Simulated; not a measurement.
Single-point calculation of TaAl7Ga24N32 (part 1 of 2)

TaAl7Ga24N32 (defect cell, 64 atoms in the cell), computed with DFT PBE, scalar-relativistic, plane waves, PAW, spin-polarised.

The structure derives from a Materials Project entry.

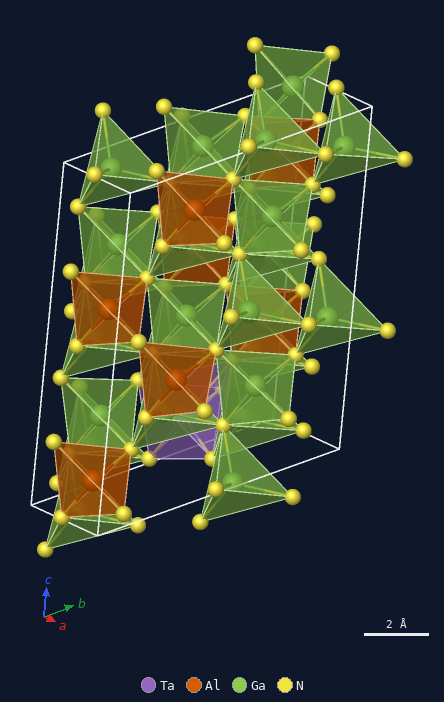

**Figure 1.** The structure as given in the input (polyhedral view of the cell of the calculation, seen slightly off an axis; polyhedra are completed across the faces of the cell). An atom can appear more than once, as a periodic image.

### Key numbers

```json
{"quantity": "outcome", "value": "converged"}
{"quantity": "electrons treated", "value": "506"}
{"quantity": "free energy", "value": "−116813.8698 eV"}
{"quantity": "Fermi energy", "value": "12.659 eV"}
{"quantity": "gap on the k-point mesh", "value": "none (metallic)"}
{"quantity": "net moment of the cell", "value": "1.50 μB"}
{"quantity": "integrated absolute moment", "value": "1.61 μB"}
{"quantity": "largest force (length of the vector)", "value": "0.020 eV/Å"}
{"quantity": "hardware", "value": "8 threads of Arm Neoverse N1, 24 GiB of memory available, shared host"}
{"quantity": "wall time", "value": "3 min (CPU time 24 min)"}
{"quantity": "peak memory", "value": "8.4 GiB"}
```

Notes on the run: the state was not tested for a lower one. Spin–orbit coupling is left out, which matters for Ta. The k-point mesh is coarse for a cell of this size, so the results may not be converged.

### Input
```yaml
crystal:
  lattice:
    - [5.141872, -3.167078, 5.483653]
    - [5.149307, -3.167078, -5.483653]
    - [10.29118, 6.334155, -1.0e-06]
  atoms:
    - { symbol: Ta, position: [0.215055062, 0.5542503512, 0.1347446042], spin: 0.44 }
    - { symbol: Al, position: [0.7096072666, 0.0426224821, 0.124633905] }
    - { symbol: Al, position: [0.9552969088, 0.2855629566, 0.3788157956] }
    - { symbol: Al, position: [0.4557765177, 0.7876110766, 0.3748723598] }
    - { symbol: Al, position: [0.7087174194, 0.0404330391, 0.6247608199] }
    - { symbol: Al, position: [0.2092859073, 0.5406924856, 0.6261737243] }
    - { symbol: Al, position: [0.4633079966, 0.7936921485, 0.8696714467] }
    - { symbol: Al, position: [0.9612863873, 0.2929669366, 0.8734667189] }
    - { symbol: Ga, position: [0.1643831287, 0.8394204679, 0.2520272931] }
    - { symbol: Ga, position: [0.6679184935, 0.3316407198, 0.2494304511] }
    - { symbol: Ga, position: [0.9181275446, 0.5815375818, 0.4999557898] }
    - { symbol: Ga, position: [0.4174947386, 0.0794026139, 0.4999105957] }
    - { symbol: Ga, position: [0.6683821384, 0.3316239357, 0.7489500712] }
    - { symbol: Ga, position: [0.1676693348, 0.831771872, 0.7492513859] }
    - { symbol: Ga, position: [0.417392842, 0.0814499801, 0.998843216] }
    - { symbol: Ga, position: [0.9178565771, 0.5838835318, 0.9985111495] }
    - { symbol: Ga, position: [0.5477417838, 0.7125921496, 0.1219637896] }
    - { symbol: Ga, position: [0.0401840054, 0.2114113777, 0.1246286518], spin: 0.01 }
    - { symbol: Ga, position: [0.2917644325, 0.4538292911, 0.3815866383], spin: 0.01 }
    - { symbol: Ga, position: [0.7880514602, 0.9584690023, 0.3749290188] }
    - { symbol: Ga, position: [0.0400497574, 0.2082167474, 0.6256345955] }
    - { symbol: Ga, position: [0.5408766685, 0.7080428608, 0.6232205459] }
    - { symbol: Ga, position: [0.7903857086, 0.9607271345, 0.8732095657] }
    - { symbol: Ga, position: [0.2923351837, 0.4597691644, 0.8734569413], spin: 0.01 }
    - { symbol: Ga, position: [0.3362655924, 0.1599824653, 0.2512030643] }
    - { symbol: Ga, position: [0.8239970525, 0.6666819982, 0.2531544017] }
    - { symbol: Ga, position: [0.0817002739, 0.9160515085, 0.5015243396] }
    - { symbol: Ga, position: [0.584788022, 0.4143003134, 0.5007335358] }
    - { symbol: Ga, position: [0.833755532, 0.6669869057, 0.7488578033] }
    - { symbol: Ga, position: [0.3343433793, 0.1661484244, 0.7489290711] }
    - { symbol: Ga, position: [0.5905882026, 0.4124765716, 0.9959649871], spin: 0.01 }
    - { symbol: Ga, position: [0.0804812781, 0.9252530546, 0.9949545376] }
    - { symbol: "N", position: [0.0602070237, 0.7530185786, 0.1565318263] }
    - { symbol: "N", position: [0.5758737435, 0.2346301038, 0.1544370693] }
    - { symbol: "N", position: [0.8273964956, 0.4830716111, 0.404606541] }
    - { symbol: "N", position: [0.3248221584, 0.9788387771, 0.4060623534] }
    - { symbol: "N", position: [0.5765011741, 0.2326374089, 0.6549401023] }
    - { symbol: "N", position: [0.0762812956, 0.7331363747, 0.6549234083] }
    - { symbol: "N", position: [0.3258584759, 0.9820116794, 0.9045048871] }
    - { symbol: "N", position: [0.8301232889, 0.4849802469, 0.9026855466] }
    - { symbol: "N", position: [0.4629297777, 0.6199328539, 0.0199233909], spin: 0.01 }
    - { symbol: "N", position: [0.9413161356, 0.1209420185, 0.0283591515], spin: 0.01 }
    - { symbol: "N", position: [0.1921310017, 0.3505023326, 0.2924653183] }
    - { symbol: "N", position: [0.6866608298, 0.8670870111, 0.2797978799] }
    - { symbol: "N", position: [0.9407074653, 0.1141903961, 0.5316716745] }
    - { symbol: "N", position: [0.4422821304, 0.613896425, 0.5280213524] }
    - { symbol: "N", position: [0.6947799218, 0.8678010435, 0.7771450477] }
    - { symbol: "N", position: [0.1943493012, 0.3652683644, 0.7788219584], spin: 0.01 }
    - { symbol: "N", position: [0.2390285617, 0.0748762053, 0.1537634565] }
    - { symbol: "N", position: [0.7396623671, 0.570860505, 0.1551394204], spin: 0.01 }
    - { symbol: "N", position: [0.9856287374, 0.822364128, 0.4066723422] }
    - { symbol: "N", position: [0.4911587896, 0.3190500498, 0.4058628015] }
    - { symbol: "N", position: [0.7379618678, 0.5716028537, 0.6545884414] }
    - { symbol: "N", position: [0.2383254065, 0.0715250406, 0.6544943389] }
    - { symbol: "N", position: [0.4886724514, 0.3207733457, 0.904040485] }
    - { symbol: "N", position: [0.9875468203, 0.8234910625, 0.90386041] }
    - { symbol: "N", position: [0.362856761, 0.6951765784, 0.2795555532] }
    - { symbol: "N", position: [0.8667759379, 0.1983377919, 0.2833280659] }
    - { symbol: "N", position: [0.1156537197, 0.448974255, 0.5356239578] }
    - { symbol: "N", position: [0.616508844, 0.9483386462, 0.5332139364] }
    - { symbol: "N", position: [0.8674850824, 0.2002304159, 0.7831805629] }
    - { symbol: "N", position: [0.3677825462, 0.6997253267, 0.781421959] }
    - { symbol: "N", position: [0.6182920562, 0.9522844043, 0.0320647773] }
    - { symbol: "N", position: [0.1182712987, 0.4521273905, 0.0321006917] }
magnetization:
  spin_polarized: true
basis:
  ecutwfc: 420
  fft_grid_basis: typed
kpoints:
  mp_grid: { grid: [2, 2, 1] }
hamiltonian:
  xc: pbe
  pseudopotentials: { kind: paw }
scf:
  occupations: { method: gaussian, width: 0.05 }
  n_extra_bands: 23
output:
  forces: true
  stress: false
  eigenvalues: true
  bader: false
  write_density: false
  volumetric_format: npy
  populations: true
  band_densities:
    - { e_range: [-0.25, 0.25] }
    - { e_range: [-1.2, 0.0] }
    - { e_range: [0.0, 1.2] }
  dos:
    e_range: [-30, 8]
    de: 0.02
    method: { smearing: { sigma: 0.03, scheme: gaussian } }
    projected: { site_lists: { Al: [Al], Ga: [Ga], "N": ["N"], Ta: [Ta] } }
checkpoint:
  read: start.run
  write: ck
  compress: false
  write_wavefunctions: false
  write_every: 100000
```

Run as:
```bash
dft run input.yaml --threads 8 --pin off --max-ram 16384MiB --backend cpu --events-out ev --progress --plain --runs-dir out
```

### Output
```
Warning: the band count 276 (scf.n_extra_bands) hosts the net moment |M| = 0.5200 μB (N_el = 506) but caps the reachable moment at 2·n_bands − N_el = 46.0000 μB, below the 318 bands that the automatic rule leaves for it — a moment growing past the seed, or the majority channel's smearing tail, pins there with fewer empty majority states than that count leaves; raise or omit scf.n_extra_bands unless the cap is intended
Warning: checkpoint.read: spin seed differs: saved 54f7d49d2ed6…, current 18246fd9a818…; the loaded state replaces the seed-built initial guess (but the starting_ns of a DFT+U solve that opens without the state's occupation matrices), so the run may converge into the producing seed's basin, or, where the symmetry group that follows from this deck's starting moments and starting_ns does not hold the saved magnetisation, lose that magnetisation at its first build. Where atoms have moved since the state was saved, this difference can also decide whether moments are moved with them. A self-consistent run of this deck without the state starts from its starting moments and, under a DFT+U term, its starting_ns
scf.n_extra_bands = 23 over 253 filled bands (N_el = 506.0): the run solves 276 bands
Engine: dft, aarch64-unknown-linux-gnu
Pseudopotentials: kind: paw
Pseudopotential: Ta, paw, valence charge 13, recommended cutoff 420 eV (normal), Ta.paw
Pseudopotential: Al, paw, valence charge 3, recommended cutoff 420 eV (normal), Al.paw
Pseudopotential: Ga, paw, valence charge 13, recommended cutoff 420 eV (normal), Ga.paw
Pseudopotential: N, paw, valence charge 5, recommended cutoff 420 eV (normal), N.paw
Functional definition: PBE
  parameter kappa = 0.804
  parameter beta = 0.06672455060314922
  exchange = pbe_x(kappa = kappa, mu = beta*pi^2/3)
  correlation = pbe_c(beta = beta)
Crystal: 64 atoms, lattice volume = 714.914 Å³
Basis set: ecut = 420 eV, 14013 PW (Γ), exchange–correlation on 120×120×162 points (8 copies of the dense FFT grid, shifted against one another)
Bands: 276, of which v1, the nominal top of the filled ones, is band 253 counted from 1 (252 counted from 0)
Symmetry: 1 space group operations
Space group: P1 (ITA 1), of the structure as read, at distance tolerance 8.9e-5 Å
Magnetic group: BNS 1.1 (UNI 1), of the structure as read, at distance tolerance 8.9e-5 Å
k-points: 4
Non-local potential: Ta, projectors of the file, l = 0: 3, l = 1: 2, l = 2: 2, l = 3: 1
Non-local potential: Al, projectors of the file, l = 0: 2, l = 1: 2, l = 2: 1
Non-local potential: Ga, projectors of the file, l = 0: 2, l = 1: 2, l = 2: 3, l = 3: 1
Non-local potential: N, projectors of the file, l = 0: 2, l = 1: 2, l = 2: 1
PAW form: soft (Blöchl's): semilocal exchange-correlation on the pseudo side does not see the compensation charge
PAW one-centre angular grid: Ta, 590 points (default); XC on 64 Gauss nodes
PAW one-centre angular grid: Al, 110 points (default); XC on 64 Gauss nodes
PAW one-centre angular grid: Ga, 590 points (default); XC on 64 Gauss nodes
PAW one-centre angular grid: N, 110 points (default); XC on 64 Gauss nodes
Initial density: read from a saved state, or passed on in memory by an earlier SCF of this step, an earlier step, the calling program or the single point that the run made first
Stability of the state it starts from, as read at its close in the collinear treatment: not read negative (Ritz values of 1 − χ₀K, real part plus size of imaginary part, from 1.1 to 1.2, by its mixing steps under no symmetry); its run was given moments
Starting moments: Σ|m| = 0.52 μB on 9 of 64 sites; this step starts from the density that it was given
Initial wavefunctions: pseudopotential atomic-orbital guess
Functional: x = pbe(κ = 0.804, μ = 0.2195149727645171), c = pbe(β = 0.06672455060314922)
iter 1 solved again at ethr=2.18e-8 eV; its pass at ethr=3.10e-3 eV (dr2=1.11e-4 eV) is discarded
SCF iter   1: F=—  HF=-116813.869780 eV  |F-HF|=—  |Δ(HF+E_count)|=         —  Δρ=6.28e-7 (↑6.28e-7 ↓5.94e-7)  dr2=3.69e-8  dr2_m=6.29e-11  M=1.500 μB ∫|m|=1.615 μB  β_m=0.30  ethr=2.18e-8  ⟨swp⟩=3.6  Hψ=16639  notcnv=0
preconditioner: auto → Kerker (q_TF=auto, 2.576 Å⁻¹)  [metal: Δε(μ)=0.010 eV  Ē_g=14.339 eV  σ=0.050 eV  W_gap=0.11  n_scr=206 (ndim 8)  ℏωp=31.0 eV  f_vac=0.000  D(μ)=7.71/eV (n_scr^D=32)]
spin=Collinear: Kerker preconditioning applied to the charge; magnetization (m = ρ↑ − ρ↓) channel mixes plain (no charge-response kernel on spin).
SCF iter   2: F=—  HF=-116813.869824 eV  |F-HF|=—  |Δ(HF+E_count)|=   4.40e-5  Δρ=4.56e-7 (↑4.56e-7 ↓4.42e-7)  dr2=2.68e-8  dr2_m=3.12e-11  M=1.500 μB ∫|m|=1.615 μB  β_m=0.65  ethr=7.29e-12  ⟨swp⟩=7.1  Hψ=8141  notcnv=0
SCF iter   3: F=-116813.869824 eV  HF=-116813.869824 eV  |F-HF|=8.12e-9  |Δ(HF+E_count)|=   2.15e-9  Δρ=2.57e-7 (↑2.57e-7 ↓2.50e-7)  dr2=9.72e-9  dr2_m=7.33e-12  M=1.500 μB ∫|m|=1.615 μB  ethr=5.29e-12  ⟨swp⟩=1.5  Hψ=4462  notcnv=0
SCF 1 converged in 3 iterations: F = -116813.869824 eV  dr2 = 9.72e-9
  greatest PAW one-centre occupation: 1.000 electrons in one spin orbital (limit 2), on the Ta atom at site 0 (counted from 0), in its partial waves of l = 0
NSCF: frozen V_eff on 4 k-points
SCF converged after 3 iterations
Magnetization: 1.5000 μB (253.7500 up, 252.2500 down)
Absolute magnetization: 1.6122 μB (∫|ρ↑−ρ↓|, with the PAW one-centre terms)
Spin contamination: 0.0057 ħ² per cell (⟨S²⟩ above its minimum at these occupations)
Per-site moments (μB) at R_I (Å): [(0.4447487325017638, 0.8212812197573577), (0.00028112715311030546, 0.7783146764026826), (0.0018493446068740054, 0.7764318414612305), (0.00019242008351543646, 0.7740533887380834), (7.677044526596739e-5, 0.7769851872810511), (0.000202813872807737, 0.7770479477799096), (0.0018012918256807646, 0.7764508974283659), (0.00014763944749693886, 0.7738021617792614), (0.003589353090222392, 0.7920550679111639), (0.00035389897878434004, 0.79814227750846), (0.0002052792100396117, 0.798738356762839), (7.427412729575219e-5, 0.7985606427451162), (0.00015755166194452393, 0.7988985524971653), (0.0002143266968907565, 0.7992731782190503), (0.00046697597854082195, 0.798509897541271), (0.0037533019528545237, 0.7981403232771203), (0.004908326136325398, 0.794348285146494), (0.006190992398713195, 0.8004931406996071), (0.005662532737656735, 0.793272834221785), (0.00018427692704276589, 0.7994517970267497), (0.0001820419158474426, 0.7987471763903723), (6.540241617384398e-5, 0.7984338893360304), (0.0002462131544607948, 0.7988131412125964), (0.0061360309411196984, 0.7989998084520417), (0.00448921561697796, 0.7997873387626595), (0.004425938358710586, 0.7991854265282695), (0.00018261109007571325, 0.8016883904779326), (0.0003089622922630703, 0.8004922962324705), (0.00020490813997928403, 0.8031482850014453), (0.0003255122293559615, 0.8026847219642567), (0.0055049740026775285, 0.798652094704239), (0.004203630348401511, 0.8003883404374008), (-0.00443135389762897, 0.8026133475049444), (0.0007796235488684048, 0.7783146764026826), (0.0012979565548472804, 0.7802499890305598), (0.002287766671435445, 0.7740533887380834), (0.0006694935237657252, 0.7771931160721323), (0.000485124446214048, 0.7770479477799096), (0.0006951221125399246, 0.7805932375275201), (0.004091989497485594, 0.7738021617792614), (0.00608895992802427, 0.7810965225307078), (0.0050147242705093865, 0.781292652888466), (0.003743244874281185, 0.7812348609570123), (0.001319760903748502, 0.7809196434078078), (0.00034769559529806835, 0.7764318414612305), (0.0002765777119612919, 0.7815311597212435), (0.0008374262407794176, 0.7764508974283659), (0.0052283127504734045, 0.7812959885530405), (0.003873897257580114, 0.7928558712219987), (0.006241996724570954, 0.794348285146494), (0.0020933285287595914, 0.7920550679111639), (0.0039061440497184163, 0.793272834221785), (0.0007259408567302533, 0.7984338893360304), (0.0006561188688214222, 0.7985606427451162), (0.003511056397973752, 0.798509897541271), (0.0032471477977707454, 0.7981403232771203), (-0.0002659639736432706, 0.7980850332522028), (0.0006953830550064074, 0.7786448010543913), (0.0031318311034981682, 0.7778393973744173), (0.00021583098798881077, 0.7798215287612281), (0.0006637790180676025, 0.7792528037043586), (0.0013284741629012598, 0.7770278786458424), (0.0022058264890962944, 0.7785504592855633), (0.002787177574899425, 0.8046126094140814)]
Free energy (F): -116813.869824 eV
Harris-Foulkes:  -116813.869824 eV  (|F-HF|=8.12e-9)
Internal energy: -116813.860191 eV  (E = F + TS)
E sigma→0 (E₀):  -116813.865007 eV
Entropy (-TS):   -0.009633 eV (-0.151 meV/atom)
Fermi energy:    12.658549 eV
--- Per-component energies (eV) ---
  E_band       = -166.884286
  E_kinetic    = 7564.076059
  E_local      = -52979.979211  (includes V_loc(G=0)·N_el)
  E_nonlocal   = 11838.439419
  E_hartree    = 24232.995298
  E_xc         = -4089.317179
  E_vxc        = -4264.406851  (∫ρ·V_xc dr)
  E_paw        = -63578.814796  (= ΣΔE_a)
  E_vpaw       = -10791.007571  (= ΣTr[D̂ρ^β])
  E_aug_tail   = 0.001025  (compensation charges beyond the density's cutoff)
  E_ewald      = -39801.260806
  E_smearing   = -0.009633  (= −TS)
  E_closure    = 0.000000  (closes the sum)
  Σ components = -116813.869824   (vs F -116813.869824, Δ=0.00e0)
--- Forces (eV/Å), atoms counted from 1 ---
  atom   1  Ta    -0.00423205     0.00925498     0.01716480
  atom   2  Al     0.00347327     0.00221607    -0.00222705
  atom   3  Al     0.00148369     0.00955810    -0.00001110
  atom   4  Al    -0.00017441    -0.00146747    -0.00497563
  atom   5  Al    -0.00119390    -0.00169035    -0.00063341
  atom   6  Al    -0.00065188    -0.00074236    -0.00082476
  atom   7  Al     0.00297076    -0.00915416    -0.00439844
  atom   8  Al    -0.00192077    -0.00009637    -0.00061640
  atom   9  Ga    -0.00483241     0.00128679    -0.00197558
  atom  10  Ga    -0.00760119     0.00259442    -0.00814048
  atom  11  Ga     0.00284330    -0.00089823    -0.00204127
  atom  12  Ga    -0.00077750    -0.00091554    -0.00293524
  atom  13  Ga    -0.00082529    -0.00198254    -0.00208118
  atom  14  Ga    -0.00234578    -0.00206753    -0.00474426
  atom  15  Ga     0.00432242    -0.00012761    -0.00438751
  atom  16  Ga    -0.00256141    -0.00014067    -0.00566777
  atom  17  Ga     0.00317553     0.00827383     0.00101969
  atom  18  Ga    -0.00460648     0.00174100     0.01094110
  atom  19  Ga     0.00093265    -0.00300972     0.00380985
  atom  20  Ga    -0.00074947     0.00315641     0.00208215
  atom  21  Ga     0.00032230     0.00001830     0.00270707
  atom  22  Ga    -0.00002573    -0.00239415     0.00097182
  atom  23  Ga     0.00115086    -0.00496494     0.00173943
  atom  24  Ga    -0.00477041    -0.00260820     0.01072384
  atom  25  Ga     0.00046568    -0.00355850     0.00510968
  atom  26  Ga     0.00648422    -0.00998246     0.00121704
  atom  27  Ga    -0.00008096    -0.00217376     0.00290335
  atom  28  Ga    -0.00283099     0.00511107     0.00174822
  atom  29  Ga    -0.00257773    -0.00290346     0.00250818
  atom  30  Ga    -0.00076213    -0.00515980     0.00022313
  atom  31  Ga    -0.00182002     0.01002002     0.00463684
  atom  32  Ga     0.00769626     0.00958837     0.00049479
  atom  33  N      0.00200373    -0.00137462    -0.00459209
  atom  34  N     -0.00043155    -0.00224908     0.00421266
  atom  35  N     -0.00238814     0.00029193    -0.00166232
  atom  36  N     -0.00105517     0.00004281    -0.00200634
  atom  37  N      0.00036508     0.00168572     0.00031030
  atom  38  N      0.00022446     0.00167770     0.00146641
  atom  39  N     -0.00213195     0.00135001     0.00448856
  atom  40  N     -0.00200735    -0.00094927    -0.00278357
  atom  41  N     -0.00453530    -0.01109969    -0.00528191
  atom  42  N      0.00378218    -0.00458168    -0.00268161
  atom  43  N     -0.00414233     0.00265397    -0.00825828
  atom  44  N      0.00127255     0.00260415    -0.00170891
  atom  45  N     -0.00360093    -0.00032103    -0.00193215
  atom  46  N      0.00030449     0.00003804     0.00120527
  atom  47  N     -0.00247954     0.00207879    -0.00099494
  atom  48  N      0.00404953     0.00216660     0.00004063
  atom  49  N      0.00712166    -0.00453152    -0.00308467
  atom  50  N     -0.00219823     0.00355796     0.00020326
  atom  51  N      0.00324793     0.00379904    -0.00021946
  atom  52  N      0.00054025     0.00042796    -0.00144849
  atom  53  N     -0.00106625     0.00074435    -0.00172736
```
